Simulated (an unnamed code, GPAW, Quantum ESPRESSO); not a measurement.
# Angle-resolved view of the (110) face of bcc Rb (4-atom slab)

How far below the vacuum do the levels of the (110) face of bcc Rb (4-atom slab) lie, and where along the normal do they sit?

Calculated with the unnamed code, Quantum ESPRESSO 7.5 and GPAW 26.7.0; DFT, PBE, plane-wave PAW, default files, scalar-relativistic, in the first sound run; inputs show where later runs differ.

The database entry behind the starting cell lists a temperature near 78 K, so it need not match the best structure at ambient conditions.

**1. The structure**

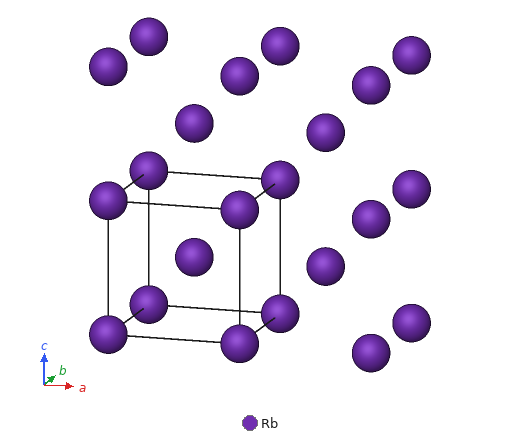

Start, viewed slightly off an axis; rubidium purple. 2×1×2 cells are drawn. This picture shows the conventional cell, with its axes. Some periodic images of atoms are drawn too.

As a file:

```cif
data_structure
_symmetry_space_group_name_H-M 'P 1'
_symmetry_Int_Tables_number 1
_cell_length_a 4.8541
_cell_length_b 4.8541
_cell_length_c 4.8541
_cell_angle_alpha 109.471
_cell_angle_beta 109.471
_cell_angle_gamma 109.471
_cell_volume 88.04
loop_
_atom_site_label
_atom_site_type_symbol
_atom_site_fract_x
_atom_site_fract_y
_atom_site_fract_z
_atom_site_occupancy
Rb1 Rb 0.00000 0.00000 0.00000 1
```

**2. The crystal that the slab is cut from**

The crystal itself, as given and without relaxation, is the reference for what the surface changes.

input.yaml

```yaml
crystal:
  lattice:
    - [-2.8025, 2.8025, 2.8025]
    - [2.8025, -2.8025, 2.8025]
    - [2.8025, 2.8025, -2.8025]
  atoms:
    - { symbol: Rb, position: [0.0, 0.0, 0.0] }
kpoints:
  mp_grid: { grid: [10, 10, 10] }
scf:
  occupations: { method: fermi_dirac, width: 0.05 }
  n_extra_bands: 12
hamiltonian:
  xc: pbe
  pseudopotentials: { kind: paw }
output:
  forces: true
  stress: true
  efg: { contact_densities: true }
  dos:
    projected: true
    de: 0.05
    e_range: [-30, 12]
    nscf_kmesh: { grid: [14, 14, 14] }
```

Run with:

```bash
$ dft run input.yaml --threads 4 --pin off --max-ram 12288MiB --backend cpu --events-out ev --progress --plain --runs-dir out
```

Numbers of over 12 decimals in the logs are rounded to 6 here.

The program printed:

```text
scf.n_extra_bands = 12 over 5 filled bands (N_el = 9.0): the run solves 17 bands
Rb: output.efg is read without spin–orbit coupling, which moves field gradients at and beside such atoms by some per cent and up to a factor of two; PAW files take it under magnetization.noncollinear and magnetization.spin_orbit
Engine: dft, x86_64-unknown-linux-gnu
Pseudopotentials: kind: paw
Pseudopotential: Rb, paw, valence charge 9, recommended cutoff 420 eV (normal), Rb.paw
Functional definition: PBE
  parameter kappa = 0.804
  parameter beta = 0.066725
  exchange = pbe_x(kappa = kappa, mu = beta*pi^2/3)
  correlation = pbe_c(beta = beta)
Crystal: 1 atoms, lattice volume = 88.043 Å³
Basis set: ecut = 420 eV, 1721 PW (Γ), exchange–correlation on 72×72×72 points (8 copies of the dense FFT grid, shifted against one another)
Bands: 17, of which v1, the nominal top of the filled ones, is band 5 counted from 1 (4 counted from 0)
Symmetry: 48 space group operations
Space group: Im-3m (ITA 229), of the structure as read, at distance tolerance 4.4e-5 Å
k-points: 47 of 1000
Non-local potential: Rb, projectors of the file, l = 0: 3, l = 1: 2, l = 2: 2
PAW form: soft (Blöchl's): semilocal exchange-correlation on the pseudo side does not see the compensation charge
PAW one-centre angular grid: Rb, 110 points (default); XC on 64 Gauss nodes
Initial density: superposition of atomic densities (neutral atoms: chi_scale 0, normalization atom), corrected by the library's trained network
Initial wavefunctions: pseudopotential atomic-orbital guess
Functional: x = pbe(κ = 0.804, μ = 0.219515), c = pbe(β = 0.066725)
SCF iter   1: F=—  HF=-3267.349791 eV  |F-HF|=—  |Δ(HF+E_count)|=         —  Δρ=1.10e-4  dr2=4.18e-6  ethr=1.77e-3  ⟨swp⟩=8.0  Hψ=5316  notcnv=0  defer=40
preconditioner: auto → Kerker (q_TF=auto, 1.866 Å⁻¹)  [metal: Δε(μ)=0.083 eV  Ē_g=7.029 eV  σ=0.050 eV  W_gap=0.34  n_scr=12 (ndim 8)  ℏωp=4.0 eV  f_vac=0.000  D(μ)=1.19/eV (n_scr^D=0)]
SCF iter   2: F=—  HF=-3267.349988 eV  |F-HF|=—  |Δ(HF+E_count)|=   1.97e-4  Δρ=7.64e-5  dr2=2.84e-6  ethr=4.64e-8  ⟨swp⟩=3.9  Hψ=1709  notcnv=0  defer=143
SCF iter   3: F=—  HF=-3267.349992 eV  |F-HF|=—  |Δ(HF+E_count)|=   4.09e-6  Δρ=1.67e-5  dr2=1.84e-7  ethr=3.15e-8  ⟨swp⟩=2.0  Hψ=802  notcnv=0  defer=143
iter 4 did not close the SCF: its close was put off for the readings that it lacked (scf_convergence_deferred on its scf_iter line)
SCF iter   4: F=-3267.349993 eV  HF=-3267.349993 eV  |F-HF|=3.62e-8  |Δ(HF+E_count)|=   9.03e-7  Δρ=6.24e-6  dr2=3.36e-8  ethr=2.05e-9  ⟨swp⟩=2.4  Hψ=791  notcnv=0  defer=143
iter 5 did not close the SCF: its close was put off for the readings that it lacked (scf_convergence_deferred on its scf_iter line)
SCF iter   5: F=-3267.349993 eV  HF=-3267.349993 eV  |F-HF|=1.25e-9  |Δ(HF+E_count)|=   4.07e-8  Δρ=1.25e-6  dr2=3.08e-9  ethr=3.73e-10  ⟨swp⟩=2.5  Hψ=750  notcnv=0  defer=143
SCF iter   6: F=-3267.349993 eV  HF=-3267.349993 eV  |F-HF|=3.82e-11  |Δ(HF+E_count)|=   1.78e-9  Δρ=3.01e-7  dr2=1.81e-10  ethr=3.42e-11  ⟨swp⟩=7.9  Hψ=3969  notcnv=0
SCF 1 converged in 6 iterations: F = -3267.349993 eV  dr2 = 1.81e-10
  greatest PAW one-centre occupation: 0.975 electrons in one spin orbital (limit 2), on the Rb atom at site 0 (counted from 0), in its partial waves of l = 0
NSCF: frozen V_eff on 104 k-points
SCF converged after 6 iterations
Free energy (F): -3267.349993 eV
Harris-Foulkes:  -3267.349993 eV  (|F-HF|=3.82e-11)
Internal energy: -3267.340624 eV  (E = F + TS)
E sigma→0 (E₀):  -3267.345308 eV
Entropy (-TS):   -0.009369 eV (-9.369 meV/atom)
Fermi energy:    2.085539 eV
--- Per-component energies (eV) ---
  E_band       = -117.563338
  E_kinetic    = 190.828812
  E_local      = -701.798224  (includes V_loc(G=0)·N_el)
  E_nonlocal   = 173.611046
  E_hartree    = 195.996140
  E_xc         = -129.301126
  E_vxc        = -135.219125  (∫ρ·V_xc dr)
  E_paw        = -2618.024515  (= ΣΔE_a)
  E_vpaw       = -36.978405  (= ΣTr[D̂ρ^β])
  E_aug_tail   = -0.000001  (compensation charges beyond the density's cutoff)
  E_ewald      = -378.652756
  E_smearing   = -0.009369  (= −TS)
  E_closure    = -0.000000  (closes the sum)
  Σ components = -3267.349993   (vs F -3267.349993, Δ=0.00e0)
--- Forces (eV/Å), atoms counted from 1 ---
  atom   1  Rb     0.00000000    -0.00000000     0.00000000
  max |Σ_I F_I| component: 2.63e-31 eV/Å
--- Stress (GPa, compression-positive) ---
        0.107693       0.000000       0.000000
        0.000000       0.107693       0.000000
        0.000000       0.000000       0.107693
  P = ⅓ Tr σ = 0.1077 GPa (1.077 kbar)
--- PAW observables at the nuclei: V_zz in 10²¹ V/m², potentials from the cell's mean, atoms counted from 1 ---
  atom   1  Rb V_zz =    -0.000000   η = 0.0000   by run symmetry: forbidden
            electrostatic potential = -5298.763403 V   contact ρ = 361982.313613 e/Å³
--- Band table (eV; the first three rows and the last of 47) ---
  k-point 0: bands = [... 1 lower, -10.8406, -10.8406, -10.8406, 0.0670, 5.7917, 5.7917, 5.7917, 6.7471, ... 8 higher]
  k-point 1: bands = [... 1 lower, -10.8511, -10.8441, -10.8406, 0.1886, 5.5969, 5.6254, 5.9046, 6.5236, ... 8 higher]
  k-point 2: bands = [... 1 lower, -10.8784, -10.8530, -10.8406, 0.5417, 4.9468, 5.2829, 6.2378, 6.5073, ... 8 higher]
  k-point 46: bands = [... 1 lower, -10.9172, -10.9172, -10.9172, 3.3178, 3.3178, 5.4174, 5.4174, 5.4174, ... 8 higher]
```

It took 1.8 s on 4 threads of Intel Xeon Platinum 8488C (Sapphire Rapids), shared host; peak memory 0.44 GiB; 5.7 s of CPU time.

Numbers from this step:

```
free energy                                    : -3267.3500 eV
energy at zero smearing                        : -3267.3453 eV
smearing term TS                               : 0.009369 eV
Fermi energy                                   : 2.086 eV
symmetry operations                            : 48
pressure                                       : 0.1077 GPa
zero of energy                                 : Fermi level
share of occupied states in no projected shell : 0.0028 of the occupied states in the window
DOS at the Fermi level                         : 0.9033 states/eV/cell
```

The spectra weight each projected shell by its atomic cross section (Dirac–Hartree–Slater) and angular factor, for linear light with the analyser at 30° from the polarisation. Broadening, on top of any smearing of the DOS itself: a Gaussian of 0.45 eV and a Lorentzian of 0.2 eV plus 0 times the binding energy (full widths), Fermi edge at 77 K. Curves are cut 10 eV under the photon energy, above any shell that the free atom's threshold puts out of reach, or at the lower edge of the window: 11.2 eV at 21.2 eV, 30 eV at 60 eV, 30 eV at 1486.7 eV, 30 eV at 5414.7 eV and 30 eV at 9251.7 eV. Dipole terms alone, which is rough above 3 keV; no background, satellites or final-state effects.

How the area divides among the shells (%):

| shell | 21.2 eV | 60 eV | 1486.7 eV | 5414.7 eV | 9251.7 eV |
| --- | --- | --- | --- | --- | --- |
| Rb 4s | 0.0 | 35.3 | 30.1 | 48.2 | 59.3 |
| Rb 5s | 91.0 | 1.8 | 0.8 | 1.3 | 1.6 |
| Rb 4p | 0.0 | 62.9 | 69.1 | 50.6 | 39.1 |
| Rb 5p* | 9.0 | 0.0 | 0.0 | 0.0 | 0.0 |

Cross sections used, in Mb an electron:

| shell | 21.2 eV | 60 eV | 1486.7 eV | 5414.7 eV | 9251.7 eV |
| --- | --- | --- | --- | --- | --- |
| Rb 4s | - | 0.10 | 0.0017 | 1.3e-4 | 4.1e-5 |
| Rb 5s | 0.019 | 0.010 | 9.0e-5 | 7.0e-6 | 2.1e-6 |
| Rb 4p | - | 0.098 | 0.0014 | 5.6e-5 | 1.2e-5 |
| Rb 5p* | 0.049 | 0.0026 | 3.9e-5 | 1.6e-6 | 3.3e-7 |

At the Fermi level the DOS is 0.90 states/eV a cell, and on the broadened curves Rb 5s holds 91 % of the total there.

**3. Relaxing the atoms**

System of this step: Rb. The cell holds 4 atoms: 4 Rb. Cell: a = 4.854 Å, b = 7.927 Å, c = 27.890 Å, α = 90.0°, β = 90.0°, γ = 144.7°. It derives from Rb. How the cell was made: stoichiometric; both faces alike. Regions: L1, 1 atom (1 Rb); L2, 1 atom (1 Rb); L3, 1 atom (1 Rb); rest, 1 atom (1 Rb). Vacuum lies along c.

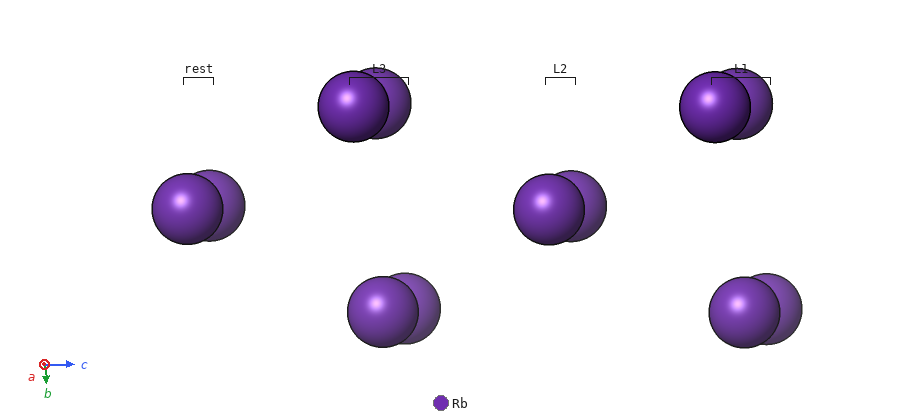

The cell of this step (rubidium purple). Some periodic images of atoms are drawn too.

Levels and vacuum steps follow bond lengths, so the atoms are relaxed first. 2 atoms are held to stand for the bulk.

input.yaml

```yaml
crystal:
  lattice:
    - [4.8540723882, 0.0, 0.0]
    - [-6.4720965176, 4.5764633361, 0.0]
    - [0.0, 0.0, 27.8900005257]
  atoms:
    - { symbol: Rb, position: [0.0, 0.0, 0.713158844] }
    - { symbol: Rb, position: [0.0, 0.5, 0.571052948] }
    - { symbol: Rb, position: [0.0, 0.0, 0.428947052] }
    - { symbol: Rb, position: [0.0, 0.5, 0.286841156] }
kpoints:
  mp_grid: { grid: [10, 10, 1] }
scf:
  occupations: { method: fermi_dirac, width: 0.05 }
  n_extra_bands: 8
hamiltonian:
  xc: pbe
  pseudopotentials: { kind: paw }
output:
  forces: true
  write_potential: true
  volumetric_format: []
relax:
  f_tol: 0.03
  max_steps: 45
  constraints: [{ sites: [1, 2] }]
```

The program printed:

```text
[...]
Crystal: 4 atoms, lattice volume = 619.562 Å³
Basis set: ecut = 420 eV, 12101 PW (Γ), exchange–correlation on 72×108×384 points (8 copies of the dense FFT grid, shifted against one another)
Bands: 26, of which v1, the nominal top of the filled ones, is band 18 counted from 1 (17 counted from 0)
Symmetry: 8 space group operations
[...]
k-points: 31 of 100
[...]
SCF iter   1: F=—  HF=-13069.182742 eV  |F-HF|=—  |Δ(HF+E_count)|=         —  Δρ=5.08e-4  dr2=5.58e-2  ethr=1.77e-3  ⟨swp⟩=11.4  Hψ=4893  notcnv=0  defer=4
[...]
SCF iter   6: F=-13069.181524 eV  HF=-13069.181524 eV  |F-HF|=1.34e-7  |Δ(HF+E_count)|=   3.67e-7  Δρ=3.49e-6  dr2=2.98e-7  ethr=6.60e-9  ⟨swp⟩=8.9  Hψ=6092  notcnv=0
SCF 1 converged in 6 iterations: F = -13069.181524 eV  dr2 = 2.98e-7
[...]
relax step   1: F+E_penalty+E_count = -13069.18152423 eV  Δ(F+E_penalty+E_count) = +0.000e0 eV  max|allowed force component| = 9.492e-3 eV/Å  Δτ_max = 0.0000 Å  (6 SCF iters, dr2 threshold 2.25e-5 eV, accepted)
[...]
iter 1 solved again at ethr=8.26e-10 eV; its pass at ethr=3.10e-3 eV (dr2=2.97e-7 eV) is discarded
[...]
SCF iter   2: F=-13069.181524 eV  HF=-13069.181524 eV  |F-HF|=4.86e-8  |Δ(HF+E_count)|=   1.64e-6  Δρ=2.41e-6  dr2=8.62e-8  ethr=2.78e-10  ⟨swp⟩=7.4  Hψ=5154  notcnv=0
SCF 2 converged in 2 iterations: F = -13069.181524 eV  dr2 = 8.62e-8
relax step   2: F+E_penalty+E_count = -13069.18152433 eV  Δ(F+E_penalty+E_count) = -1.070e-7 eV  max|allowed force component| = 9.512e-3 eV/Å  Δτ_max = 0.0000 Å  (2 SCF iters, accepted)
NSCF: frozen V_eff on 31 k-points
the band table was solved once a step of the walk had ended and its energy, with any forces and stress, was formed, with the checks that follow a solve (5207 applications of the Hamiltonian). They found nothing against the state; the energy, forces and stress were not computed again (output.eigenvalues in the input reference)
WARN: The output density's exchange-correlation potential varies sharply where the density is thin. Do not read a vacuum level from v_tot or v_xc, or from such a field of the output density. On a cell that repeats whose density bears no net charge and no dipole along the vacuum's axis use v_es (v_loc + v_h of the components); under efield.dipole_correction with no amplitude use v_es + v_field, which holds any externa [...]
SCF converged after 2 iterations
Free energy (F): -13069.181524 eV
[...]
Internal energy: -13069.149270 eV  (E = F + TS)
E sigma→0 (E₀):  -13069.165397 eV
Entropy (-TS):   -0.032254 eV (-8.064 meV/atom)
Fermi energy:    0.268651 eV
[...]
--- Forces (eV/Å), atoms counted from 1 ---
  atom   1  Rb    -0.00000000    -0.00000000     0.00951198
  atom   2  Rb    -0.00000000    -0.00000000     0.00600279
  atom   3  Rb     0.00000000     0.00000000    -0.00600279
  atom   4  Rb     0.00000000     0.00000000    -0.00951198
  max |Σ_I F_I| component: 1.62e-27 eV/Å
--- Band table (eV; the first three rows and the last of 31) ---
  k-point 0: bands = [... 14 lower, -12.6512, -12.6512, -1.6303, -1.2845, -0.7174, -0.0249, 0.9731, 1.3674, ... 4 higher]
  k-point 1: bands = [... 14 lower, -12.6550, -12.6541, -1.5399, -1.1963, -0.6315, 0.0608, 1.0152, 1.4285, ... 4 higher]
  k-point 2: bands = [... 14 lower, -12.6601, -12.6564, -1.2753, -0.9394, -0.3826, 0.3066, 1.1388, 1.6001, ... 4 higher]
  k-point 30: bands = [... 14 lower, -12.6970, -12.6651, 0.6243, 0.9691, 1.0981, 1.1908, 1.3732, 1.3820, ... 4 higher]
--- Relaxed structure (2 steps of the walk, 2 accepted, 0 SCFs on fresh bases) ---
  F+E_penalty+E_count = -13069.18152433 eV   max|allowed force component| = 9.512e-3 eV/Å
  atoms:
    - { symbol: Rb, position: [0.0, 0.0, 0.713158844] }
    - { symbol: Rb, position: [0.0, 0.5, 0.571052948] }
    - { symbol: Rb, position: [0.0, 0.0, 0.428947052] }
    - { symbol: Rb, position: [0.0, 0.5, 0.286841156] }
```

Elapsed: 8.5 s, on 4 threads; peak memory 1.2 GiB; 33 s of CPU time.

Hardly anything moved in the relaxation; the energy changed by under 0.2 meV an atom.

Numbers from this step:

| Quantity | Value |
| --- | --- |
| free energy | -13069.1815 eV |
| energy at zero smearing | -13069.1654 eV |
| smearing term TS | 0.03225 eV |
| Fermi energy | 0.2687 eV |
| symmetry operations | 8 |
| work function, upper face | 2.258 eV |
| work function, lower face | 2.258 eV |

(Continued in part 2 of 7.)

[Logs are printed without paths, hosts, clocks, repeated set-up lines and the standing remarks that a program may print on its own settings, such as how far it seeks lower states.]

[Hosts, paths, dates, database ids (printed as entryN), source tags and the programs' standing remarks are cut or masked in the printed files.]

[Maps of the electrostatic potential energy from the unnamed code leave out the sawtooth potential of an applied field or a dipole correction, so their vacuum need not be flat; work functions include it.]
